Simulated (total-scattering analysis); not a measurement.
# Simulated diffraction from liquid dimethylformamide

The sample is liquid dimethylformamide at 420 K, 900 atoms in a periodic box. The method: classical molecular dynamics, MMFF94 bonds, angles, torsions, charges and radii (Halgren, J. Comput. Chem. 17, 490 (1996)) in harmonic and 12-6 forms. The density is 0.95 g/cm³, the mean pressure 0.4 GPa at fixed volume. All curves are averages over 8.4 ps.

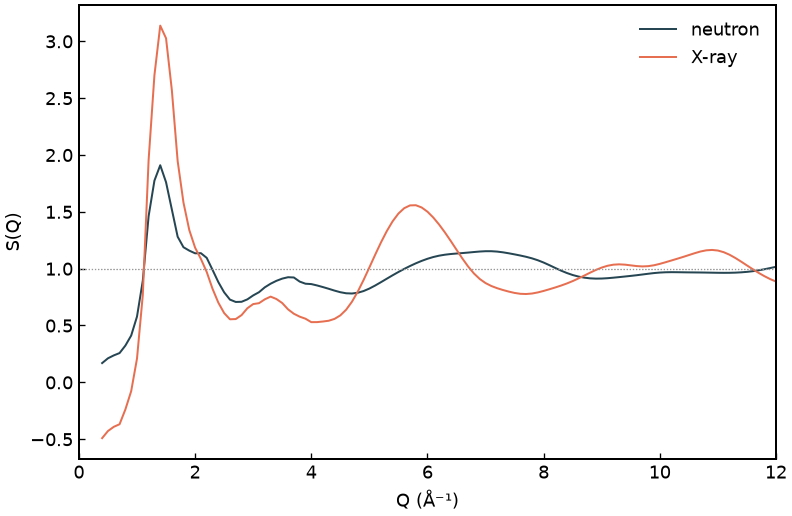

The X-ray curve is highest at Q = 1.43 Å⁻¹ (S ≈ 3.2), the neutron curve at 1.40 Å⁻¹ (S ≈ 1.9). The two differ because they weigh the pairs of atoms differently: C–O counts for 18 % with X-rays (at Q = 0, by the numbers of electrons) and 3 % with neutrons, H–H for 3 % and 33 %. For neutrons all hydrogen is taken as deuterium. A peak at 1.43 Å⁻¹, the first clear one of the X-ray curve, means a repeat length of 2π/1.43 = 4.39 Å. S(Q) may fall below zero in this (Faber–Ziman) form, because a smooth part from the difference between the atoms, ⟨f²⟩ − ⟨f⟩², is taken off first.

Measured cost: 2.9 min on 1 thread of Arm Neoverse V1, shared host (LAMMPS, dynamics of 48300 steps in all, H7C3NO, 900 atoms).

[The MMFF94 radii named for the starting cell were scaled by 0.96; in molecules described by MMFF94, hydrogen bound to N, O or S took a small fixed 12-6 site in their place.]
